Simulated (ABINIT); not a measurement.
**Zero-point renormalisation of the gap of CsH by perturbation theory**

Aim: the zero-point and thermal shift of the gap of CsH in non-adiabatic Allen–Heine–Cardona theory.

Main program and level: ABINIT 10.8.3; DFT PBEsol, scalar-relativistic, plane waves, PseudoDojo norm-conserving pseudopotentials.

The database entry behind the starting cell differs from later determinations by our own check (0.1 to 0.3 % short, probably kX units), so it need not match the best structure at ambient conditions.

## (1) Starting point

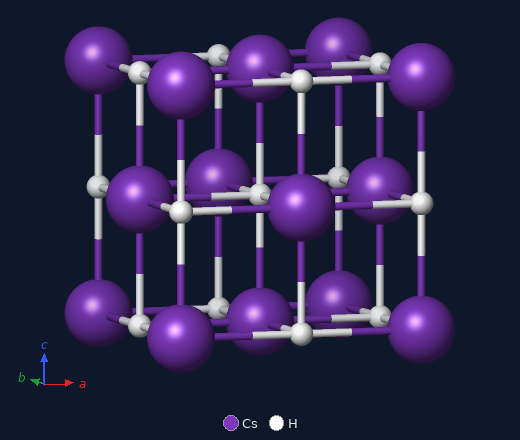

The starting structure, seen slightly off an axis (caesium purple, hydrogen white). This picture shows the conventional cell, with its axes. Some periodic images of atoms are drawn too.

## (2) Relaxation

Gaps and masses hang on the geometry, which is therefore relaxed at this level first.

relax.abi

```
# relaxation
ionmov 2
optcell 2
ecutsm 0.5
dilatmx 1.08
ntime 40
tolmxf 2.0d-06
tolvrs 1.0d-14
prtwf 0
prtden 0
chksymtnons 0

# basis, mesh and filling
ecut 36.0
ngkpt 6 6 6
nshiftk 1
shiftk 0.0 0.0 0.0
istwfk *1
occopt 1
nband 5
nstep 100
diemac 9.0
prtebands 0
prtgsr 0

# cell and atoms
acell 3*1.0 Angstrom
rprim 
    -3.188 0.0 3.188
    0.0 3.188 3.188
    -3.188 3.188 0.0
ntypat 2
znucl 55 1
natom 2
typat 1 2
xred 
    0.0 0.0 0.0
    0.5 0.5 0.5
pp_dirpath "./pseudo"
pseudos "Cs.upf, H.upf"
```

Command:

```console
> OMP_NUM_THREADS=1 mpirun -n 4 abinit relax.abi > relax.log
```

Numbers of over 12 decimals in the logs are rounded to 6 here.

Output:

```text
- input  file    -> relax.abi
- output file    -> relax.abo
- root for input  files -> relaxi
- root for output files -> relaxo

 Symmetries : space group Fm -3 m (#225); Bravais cF (face-center cubic)
================================================================================
 Values of the parameters that define the memory need of the present run
     intxc =       0    ionmov =       2      iscf =       7    lmnmax =       8
[...]
0.01389    0.11111    0.11111    0.05556
           xangst      0.0000000000E+00  0.0000000000E+00  0.0000000000E+00
[...]
xcart      0.0000000000E+00  0.0000000000E+00  0.0000000000E+00
                      -5.9061066693E+00  5.9061066693E+00  5.9061066693E+00
             xred      0.0000000000E+00  0.0000000000E+00  0.0000000000E+00
                       5.0000000000E-01  5.0000000000E-01  5.0000000000E-01
            znucl       55.00000    1.00000

================================================================================
[key lines of the parts left out:]
pressure_GPa:  -1.2423E-05
Total energy (etotal) [Ha]= -2.39590880905901E+01
```

Wall time 29 s (4 MPI ranks of Arm Neoverse V1, shared host); peak memory 0.11 GiB.

The steps of the relaxation:

```csv
step,energy less that of the first step (eV),largest force (eV/Å),volume (Å³)
1,0.0000,0.0000,64.80
2,-0.0004,0.0000,64.70
3,-0.0065,0.0000,60.82
4,-0.0066,0.0000,61.07
5,-0.0066,0.0000,61.06
```

```csv
"conventional cell, symmetrised",before,after,change
a (Å),6.376,6.251,-2.0 %
b (Å),6.376,6.251,-2.0 %
c (Å),6.376,6.251,-2.0 %
volume (Å³/atom),32.40,30.53,-5.8 %
```

Final coordinates:

```xyz
2
Lattice="-3.1254 0.0000 3.1254 0.0000 3.1254 3.1254 -3.1254 3.1254 0.0000" Properties=species:S:1:pos:R:3 pbc="T T T"
Cs    0.0000    0.0000    0.0000
H    -3.1254    3.1254    3.1254
```

This step gave:

```yaml
free_energy: -651.9600 eV
volume_per_atom: 30.53 Å³
pressure: -1.24e-5 GPa
```

The cell shrank by 5.8 % in volume.

## (3) Ground state

The ground state, with its potential written out for the Sternheimer part of the self-energy.

gs.abi

```
# ground state
tolvrs 1.0d-16
prtden 1
prtwf 1

# basis, mesh and filling
ecut 36.0
ngkpt 8 8 8
nshiftk 1
shiftk 0.0 0.0 0.0
istwfk *1
occopt 1
nband 5
nstep 100
diemac 9.0
prtebands 0
prtgsr 0

# cell and atoms
acell 3*1.0 Angstrom
rprim 
    -3.125377055 0.0 3.125377055
    0.0 3.125377055 3.125377055
    -3.125377055 3.125377055 0.0
ntypat 2
znucl 55 1
natom 2
typat 1 2
xred 
    0.0 0.0 0.0
    0.5 0.5 0.5
pp_dirpath "./pseudo"
pseudos "Cs.upf, H.upf"

prtpot 1
```

Command:

```console
> OMP_NUM_THREADS=1 mpirun -n 4 abinit gs.abi > gs.log
```

Output:

```text
- input  file    -> gs.abi
- output file    -> gs.abo
- root for input  files -> gsi
- root for output files -> gso

 Symmetries : space group Fm -3 m (#225); Bravais cF (face-center cubic)
================================================================================
 Values of the parameters that define the memory need of the present run
     intxc =       0    ionmov =       0      iscf =       7    lmnmax =       8
     lnmax =       8     mgfft =      48  mpssoang =       4    mqgrid =    3001
[...]
0.04688    0.09375    0.04688    0.02344    0.01172
           xangst      0.0000000000E+00  0.0000000000E+00  0.0000000000E+00
[...]
xcart      0.0000000000E+00  0.0000000000E+00  0.0000000000E+00
                      -5.9061066741E+00  5.9061066741E+00  5.9061066741E+00
             xred      0.0000000000E+00  0.0000000000E+00  0.0000000000E+00
                       5.0000000000E-01  5.0000000000E-01  5.0000000000E-01
            znucl       55.00000    1.00000

================================================================================
[key lines of the parts left out:]
pressure_GPa:  -7.7565E-03
```

Wall time 11 s (4 MPI ranks); peak memory 0.1 GiB.

Numbers from this step:

```yaml
free_energy: -651.9601 eV
pressure: -0.007756 GPa
```

The run ends at a pressure of -0.01 GPa.

## (4) Phonons and first-order potentials

Phonons and first-order potentials on the 4×4×4 mesh, with the field response for the long-range dipole terms.

dfpt.abi

```
ndtset 9

# common to the responses
getwfk_filepath "gso_WFK"
nqpt 1
kptopt 3
rfphon 1
rfatpol 1 2
rfdir 1 1 1
tolvrs 1.0d-08
prtpot 1
prtwf 0
prepgkk 0

# d/dk
qpt1 0.0 0.0 0.0
kptopt1 2
rfphon1 0
rfelfd1 2
iscf1 -3
tolvrs1 0.0
tolwfr1 1.0d-18
prtwf1 1
prtpot1 0

# zone centre: displacements and field
qpt2 0.0 0.0 0.0
kptopt2 2
rfelfd2 3
getddk2 1

# the other wavevectors
qpt3 0.25 0.0 0.0
qpt4 0.5 0.0 0.0
qpt5 0.25 0.25 0.0
qpt6 0.5 0.25 0.0
qpt7 -0.25 0.25 0.0
qpt8 0.5 0.5 0.0
qpt9 -0.25 0.5 0.25
getwfq_filepath3 "gso_WFK"
getwfq_filepath4 "gso_WFK"
getwfq_filepath5 "gso_WFK"
getwfq_filepath6 "gso_WFK"
getwfq_filepath7 "gso_WFK"
getwfq_filepath8 "gso_WFK"
getwfq_filepath9 "gso_WFK"

# basis, mesh and filling
ecut 36.0
ngkpt 8 8 8
nshiftk 1
shiftk 0.0 0.0 0.0
istwfk *1
occopt 1
nband 5
nstep 100
diemac 9.0
prtebands 0
prtgsr 0

# cell and atoms
acell 3*1.0 Angstrom
rprim 
    -3.125377055 0.0 3.125377055
    0.0 3.125377055 3.125377055
    -3.125377055 3.125377055 0.0
ntypat 2
znucl 55 1
natom 2
typat 1 2
xred 
    0.0 0.0 0.0
    0.5 0.5 0.5
pp_dirpath "./pseudo"
pseudos "Cs.upf, H.upf"
```

Command:

```console
> OMP_NUM_THREADS=1 mpirun -n 4 abinit dfpt.abi > dfpt.log
```

Output:

```text
- input  file    -> dfpt.abi
- output file    -> dfpt.abo
- root for input  files -> dfpti
- root for output files -> dfpto

 DATASET    1 : space group Fm -3 m (#225); Bravais cF (face-center cubic)
================================================================================
 Values of the parameters that define the memory need for DATASET  1 (RF).
     intxc =       0      iscf =      -3    lmnmax =       8     lnmax =       8
     mgfft =      48  mpssoang =       4    mqgrid =    3001     natom =       2
[...]
[...]
                       outvars : Printing only first  50 k-points.
           xangst      0.0000000000E+00  0.0000000000E+00  0.0000000000E+00
[...]
xcart      0.0000000000E+00  0.0000000000E+00  0.0000000000E+00
                      -5.9061066741E+00  5.9061066741E+00  5.9061066741E+00
             xred      0.0000000000E+00  0.0000000000E+00  0.0000000000E+00
                       5.0000000000E-01  5.0000000000E-01  5.0000000000E-01
            znucl       55.00000    1.00000

================================================================================
```

Elapsed: 45 min, on 4 MPI ranks; peak memory 0.27 GiB; 3 h of CPU time.

ε∞:

```
3.30 0.00 0.00
0.00 3.30 0.00
0.00 0.00 3.30
```

The ε∞ is isotropic, 3.30.

## (5) Bands for the sum, k-mesh 4×4×4

The sum over wavevectors needs wavefunctions at k + q, with a few empty bands.

nscf4_15.abi

```
# bands on the mesh of the sum
iscf -2
getden_filepath "gso_DEN"
tolwfr 1.0d-16
nbdbuf 4
prtwf 1

# basis, mesh and filling
ecut 36.0
ngkpt 4 4 4
nshiftk 1
shiftk 0.0 0.0 0.0
istwfk *1
occopt 1
nband 19
nstep 100
diemac 9.0
prtebands 0
prtgsr 0

# cell and atoms
acell 3*1.0 Angstrom
rprim 
    -3.125377055 0.0 3.125377055
    0.0 3.125377055 3.125377055
    -3.125377055 3.125377055 0.0
ntypat 2
znucl 55 1
natom 2
typat 1 2
xred 
    0.0 0.0 0.0
    0.5 0.5 0.5
pp_dirpath "./pseudo"
pseudos "Cs.upf, H.upf"
```

Command:

```console
> OMP_NUM_THREADS=1 mpirun -n 4 abinit nscf4_15.abi > nscf4_15.log
```

Output:

```text
- input  file    -> nscf4_15.abi
- output file    -> nscf4_15.abo
- root for input  files -> nscf4_15i
- root for output files -> nscf4_15o

 Symmetries : space group Fm -3 m (#225); Bravais cF (face-center cubic)
================================================================================
 Values of the parameters that define the memory need of the present run
     intxc =       0    ionmov =       0      iscf =      -2    lmnmax =       8
     lnmax =       8     mgfft =      48  mpssoang =       4    mqgrid =    3001
[...]
typat      1  2
              wtk        0.01563    0.12500    0.06250    0.09375    0.37500    0.18750
                         0.04688    0.09375
           xangst      0.0000000000E+00  0.0000000000E+00  0.0000000000E+00
[...]
xcart      0.0000000000E+00  0.0000000000E+00  0.0000000000E+00
                      -5.9061066741E+00  5.9061066741E+00  5.9061066741E+00
             xred      0.0000000000E+00  0.0000000000E+00  0.0000000000E+00
                       5.0000000000E-01  5.0000000000E-01  5.0000000000E-01
            znucl       55.00000    1.00000

================================================================================
```

It took 17 s on 4 MPI ranks; peak memory 0.08 GiB; 67 s of CPU time.

Numbers from this step:

| Property | Result |
| --- | --- |
| gap on the mesh of this run | 2.066 eV |

## (6) Self-energy, k-mesh 4×4×4, fine mesh 4×4×4

The Fan–Migdal and Debye–Waller terms at the band edges. High empty bands enter by the Sternheimer equation, and the divergence of polar coupling at the zone centre is integrated analytically.

eph_q4.abi

```
# electron-phonon self-energy
optdriver 7
eph_task 4
getddb_filepath "merged_DDB"
getdvdb_filepath "merged_DVDB"
getwfk_filepath "nscf4_15o_WFK"
getpot_filepath "gso_POT"
ddb_ngqpt 4 4 4
eph_ngqpt_fine 4 4 4
eph_stern 1
eph_intmeth 1
zcut 0.01 eV
tmesh 0.0 100.0 9
gw_qprange 0
symsigma 1
eph_frohl_ntheta 12
nfreqsp 241
freqspmax 2.4 eV
prtphdos 0
mixprec 1
boxcutmin 1.1
tolwfr 1.0d-14

# basis, mesh and filling
ecut 36.0
ngkpt 4 4 4
nshiftk 1
shiftk 0.0 0.0 0.0
istwfk *1
occopt 1
nband 15
nstep 100
diemac 9.0
prtebands 0
prtgsr 0

# cell and atoms
acell 3*1.0 Angstrom
rprim 
    -3.125377055 0.0 3.125377055
    0.0 3.125377055 3.125377055
    -3.125377055 3.125377055 0.0
ntypat 2
znucl 55 1
natom 2
typat 1 2
xred 
    0.0 0.0 0.0
    0.5 0.5 0.5
pp_dirpath "./pseudo"
pseudos "Cs.upf, H.upf"
```

mrgddb.in

```
merged_DDB
merged
8
dfpto_DS2_DDB
dfpto_DS3_DDB
dfpto_DS4_DDB
dfpto_DS5_DDB
dfpto_DS6_DDB
dfpto_DS7_DDB
dfpto_DS8_DDB
dfpto_DS9_DDB
```

mrgdv.in

```
merged_DVDB
merged
28
dfpto_DS2_POT1
dfpto_DS2_POT4
dfpto_DS3_POT1
dfpto_DS3_POT2
dfpto_DS3_POT4
dfpto_DS3_POT5
dfpto_DS4_POT1
dfpto_DS4_POT2
dfpto_DS4_POT4
dfpto_DS4_POT5
dfpto_DS5_POT1
dfpto_DS5_POT4
dfpto_DS6_POT1
dfpto_DS6_POT2
dfpto_DS6_POT3
dfpto_DS6_POT4
dfpto_DS6_POT5
dfpto_DS6_POT6
dfpto_DS7_POT1
dfpto_DS7_POT3
dfpto_DS7_POT4
dfpto_DS7_POT6
dfpto_DS8_POT1
dfpto_DS8_POT4
dfpto_DS9_POT1
dfpto_DS9_POT2
dfpto_DS9_POT4
dfpto_DS9_POT5
```

Command:

```console
> OMP_NUM_THREADS=1 mpirun -n 4 abinit eph_q4.abi > eph_q4.log
```

Output:

```text
- input  file    -> eph_q4.abi
- output file    -> eph_q4.abo
- root for input  files -> eph_q4i
- root for output files -> eph_q4o

 Symmetries : space group Fm -3 m (#225); Bravais cF (face-center cubic)
================================================================================
 Values of the parameters that define the memory need of the present run
     intxc =       0    ionmov =       0      iscf =       7    lmnmax =       8
     lnmax =       8     mgfft =      27  mpssoang =       4    mqgrid =    3001
[...]
tolwfr      1.00000000E-14
            tmesh      0.00000000E+00  1.00000000E+02  9.00000000E+00
            typat      1  2
           xangst      0.0000000000E+00  0.0000000000E+00  0.0000000000E+00
[...]
xcart      0.0000000000E+00  0.0000000000E+00  0.0000000000E+00
                      -5.9061066741E+00  5.9061066741E+00  5.9061066741E+00
             xred      0.0000000000E+00  0.0000000000E+00  0.0000000000E+00
                       5.0000000000E-01  5.0000000000E-01  5.0000000000E-01
             zcut      3.67493222E-04 Hartree
            znucl       55.00000    1.00000

================================================================================
```

Elapsed: 4.6 s, on 4 MPI ranks; peak memory 0.1 GiB; 18 s of CPU time.

Bands 1 to 5 are filled. Self energy, by row:

| T (K) | k1 | k2 | k3 | band | E_KS (eV) | E_QP (eV) | E_QP - E_KS (eV) | Re Sigma(E_KS) (eV) | Im Sigma(E_KS) (eV) | Z | Fan-Migdal (eV) | Debye-Waller (eV) |
| --- | --- | --- | --- | --- | --- | --- | --- | --- | --- | --- | --- | --- |
| 0 | 0.5 | 0 | 0 | 5 | 2.263 | 2.517 | 0.253 | 0.278 | -0.001 | 0.912 | -2.352 | 2.63 |
| 0 | 0.5 | 0 | 0 | 6 | 4.33 | 4.097 | -0.233 | -0.245 | -0.001 | 0.952 | -0.251 | 0.006 |
| 300 | 0.5 | 0 | 0 | 5 | 2.263 | 2.482 | 0.219 | 0.258 | -0.002 | 0.849 | -4.239 | 4.497 |
| 300 | 0.5 | 0 | 0 | 6 | 4.33 | 4.133 | -0.197 | -0.222 | -0.001 | 0.886 | -0.567 | 0.345 |
| 600 | 0.5 | 0 | 0 | 5 | 2.263 | 2.458 | 0.195 | 0.255 | -0.003 | 0.764 | -7.383 | 7.639 |
| 600 | 0.5 | 0 | 0 | 6 | 4.33 | 4.165 | -0.165 | -0.203 | -0.002 | 0.81 | -0.907 | 0.704 |

Non-adiabatic Allen-Heine-Cardona theory, fixed cell. Table of shift of the fundamental gap, on the mass shell by temperature:

| temperature (K) | shift of the fundamental gap, on the mass shell (meV) |
| --- | --- |
| 0 | -523 |
| 100 | -510 |
| 200 | -493 |
| 300 | -480 |
| 400 | -471 |
| 500 | -464 |
| 600 | -458 |
| 700 | -453 |
| 800 | -450 |

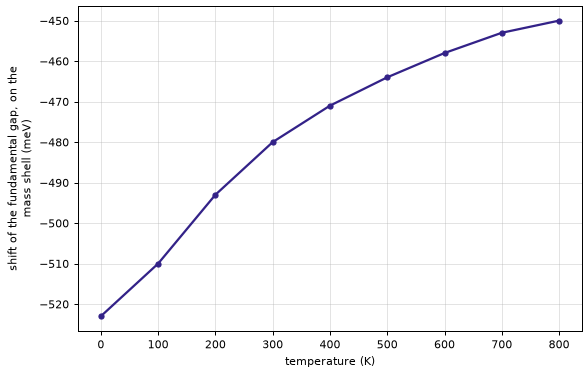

Shift of the fundamental gap, on the mass shell against temperature.

## (7) The electron–phonon self-energy, k-mesh 8×8×8, fine mesh 8×8×8

A denser mesh for the sum, with the potentials interpolated from the coarse one.

eph_q8.abi, as its differences from eph_q4.abi of step 6:

```diff
@@ -5,6 +5,6 @@
 getdvdb_filepath "merged_DVDB"
-getwfk_filepath "nscf4_15o_WFK"
+getwfk_filepath "nscf8_15o_WFK"
 getpot_filepath "gso_POT"
 ddb_ngqpt 4 4 4
-eph_ngqpt_fine 4 4 4
+eph_ngqpt_fine 8 8 8
 eph_stern 1
@@ -25,3 +25,3 @@
 ecut 36.0
-ngkpt 4 4 4
+ngkpt 8 8 8
 nshiftk 1
```

Command:

```console
> OMP_NUM_THREADS=1 mpirun -n 4 abinit eph_q8.abi > eph_q8.log
```

Output:

```text
- input  file    -> eph_q8.abi
- output file    -> eph_q8.abo
- root for input  files -> eph_q8i
- root for output files -> eph_q8o

 Symmetries : space group Fm -3 m (#225); Bravais cF (face-center cubic)
================================================================================
 Values of the parameters that define the memory need of the present run
     intxc =       0    ionmov =       0      iscf =       7    lmnmax =       8
     lnmax =       8     mgfft =      27  mpssoang =       4    mqgrid =    3001
[...]
tolwfr      1.00000000E-14
            tmesh      0.00000000E+00  1.00000000E+02  9.00000000E+00
            typat      1  2
           xangst      0.0000000000E+00  0.0000000000E+00  0.0000000000E+00
[...]
xcart      0.0000000000E+00  0.0000000000E+00  0.0000000000E+00
                      -5.9061066741E+00  5.9061066741E+00  5.9061066741E+00
             xred      0.0000000000E+00  0.0000000000E+00  0.0000000000E+00
                       5.0000000000E-01  5.0000000000E-01  5.0000000000E-01
             zcut      3.67493222E-04 Hartree
            znucl       55.00000    1.00000

================================================================================
```

The job ended after 14 s (4 MPI ranks; peak memory 0.13 GiB; 57 s of CPU time).

Bands 1 to 5 are filled. Self energy, by row:

```csv
T (K),k1,k2,k3,band,E_KS (eV),E_QP (eV),E_QP - E_KS (eV),Re Sigma(E_KS) (eV),Im Sigma(E_KS) (eV),Z,Fan-Migdal (eV),Debye-Waller (eV)
0,0.5,0,0,5,2.263,2.428,0.164,0.2,-0.002,0.823,-2.432,2.632
0,0.5,0,0,6,4.33,4.185,-0.144,-0.16,-0.001,0.902,-0.168,0.008
300,0.5,0,0,5,2.263,2.402,0.139,0.185,-0.003,0.752,-4.542,4.727
300,0.5,0,0,6,4.33,4.209,-0.12,-0.145,-0.002,0.828,-0.523,0.378
600,0.5,0,0,5,2.263,2.392,0.128,0.204,-0.006,0.628,-7.896,8.1
600,0.5,0,0,6,4.33,4.223,-0.107,-0.146,-0.004,0.732,-0.916,0.77
```

Non-adiabatic Allen-Heine-Cardona theory, fixed cell. The shift of the fundamental gap, on the mass shell by temperature:

```
temperature (K)  shift of the fundamental gap, on the mass shell (meV)
              0                                                   -360
            100                                                   -348
            200                                                   -335
            300                                                   -330
            400                                                   -332
            500                                                   -340
            600                                                   -350
            700                                                   -363
            800                                                   -377
```

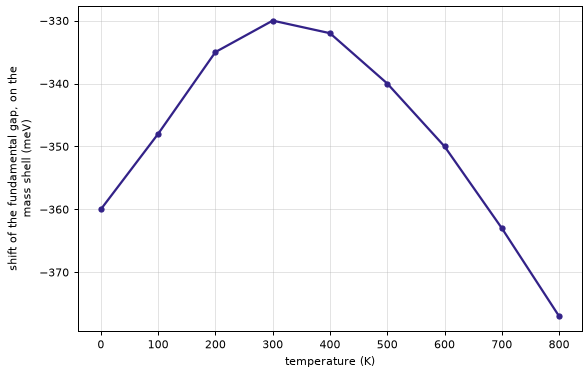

Shift of the fundamental gap, on the mass shell, plotted against temperature.

On the mass shell the zero-point shift moves by +163 meV from the mesh before.

## (8) Self-energy, k-mesh 16×16×16, fine mesh 16×16×16

A denser mesh for the sum, with the potentials interpolated from the coarse one.

eph_q16.abi, as its differences from eph_q8.abi of step 7:

```diff
@@ -5,6 +5,6 @@
 getdvdb_filepath "merged_DVDB"
-getwfk_filepath "nscf8_15o_WFK"
+getwfk_filepath "nscf16_15o_WFK"
 getpot_filepath "gso_POT"
 ddb_ngqpt 4 4 4
-eph_ngqpt_fine 8 8 8
+eph_ngqpt_fine 16 16 16
 eph_stern 1
@@ -25,3 +25,3 @@
 ecut 36.0
-ngkpt 8 8 8
+ngkpt 16 16 16
 nshiftk 1
```

Command:

```console
> OMP_NUM_THREADS=1 mpirun -n 4 abinit eph_q16.abi > eph_q16.log
```

Output:

```text
- input  file    -> eph_q16.abi
- output file    -> eph_q16.abo
- root for input  files -> eph_q16i
- root for output files -> eph_q16o

 Symmetries : space group Fm -3 m (#225); Bravais cF (face-center cubic)
================================================================================
 Values of the parameters that define the memory need of the present run
     intxc =       0    ionmov =       0      iscf =       7    lmnmax =       8
     lnmax =       8     mgfft =      27  mpssoang =       4    mqgrid =    3001
[...]
tolwfr      1.00000000E-14
            tmesh      0.00000000E+00  1.00000000E+02  9.00000000E+00
            typat      1  2
           xangst      0.0000000000E+00  0.0000000000E+00  0.0000000000E+00
[...]
xcart      0.0000000000E+00  0.0000000000E+00  0.0000000000E+00
                      -5.9061066741E+00  5.9061066741E+00  5.9061066741E+00
             xred      0.0000000000E+00  0.0000000000E+00  0.0000000000E+00
                       5.0000000000E-01  5.0000000000E-01  5.0000000000E-01
             zcut      3.67493222E-04 Hartree
            znucl       55.00000    1.00000

================================================================================
```

The job ended after 71 s (4 MPI ranks; peak memory 0.25 GiB; 4.7 min of CPU time).

Bands 1 to 5 are filled; E_QP and Z are left blank where the level sits near a pole and the linearised equation fails. Self energy, by row:

| T (K) | k1 | k2 | k3 | band | E_KS (eV) | E_QP (eV) | E_QP - E_KS (eV) | Re Sigma(E_KS) (eV) | Im Sigma(E_KS) (eV) | Z | Fan-Migdal (eV) | Debye-Waller (eV) |
| --- | --- | --- | --- | --- | --- | --- | --- | --- | --- | --- | --- | --- |
| 0 | 0.5 | 0 | 0 | 5 | 2.263 | 2.387 | 0.123 | 0.182 | -0.005 | 0.679 | -2.452 | 2.634 |
| 0 | 0.5 | 0 | 0 | 6 | 4.33 | 4.224 | -0.106 | -0.136 | -0.003 | 0.779 | -0.144 | 0.008 |
| 300 | 0.5 | 0 | 0 | 5 | 2.263 | - | - | 0.168 | -0.019 | - | -4.713 | 4.882 |
| 300 | 0.5 | 0 | 0 | 6 | 4.33 | 4.235 | -0.095 | -0.132 | -0.011 | 0.72 | -0.528 | 0.396 |
| 600 | 0.5 | 0 | 0 | 5 | 2.263 | - | - | 0.194 | -0.09 | - | -8.216 | 8.409 |
| 600 | 0.5 | 0 | 0 | 6 | 4.33 | 4.208 | -0.122 | -0.187 | -0.052 | 0.652 | -0.993 | 0.806 |

Non-adiabatic Allen-Heine-Cardona theory, fixed cell. Table of shift of the fundamental gap, on the mass shell by temperature:

```csv
temperature (K),"shift of the fundamental gap, on the mass shell (meV)"
0,-318
100,-306
200,-295
300,-300
400,-319
500,-348
600,-381
700,-419
800,-459
```

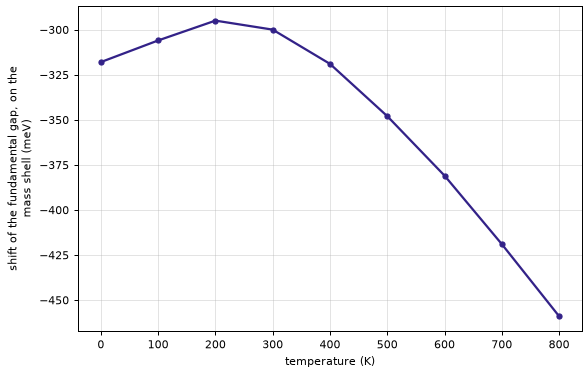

Shift of the fundamental gap, on the mass shell against temperature.

On the mass shell the zero-point shift moves by +42 meV from the mesh before.

[end of part 1 of 3]

[Launcher and loader lines and one remark on files are left out of these logs.]

[Logs are printed without paths, hosts, clocks, repeated set-up lines and the standing remarks that a program may print on its own settings, such as how far it seeks lower states.]

[Hosts, paths, dates, database ids (printed as entryN), source tags and the programs' standing remarks are cut or masked in the printed files.]
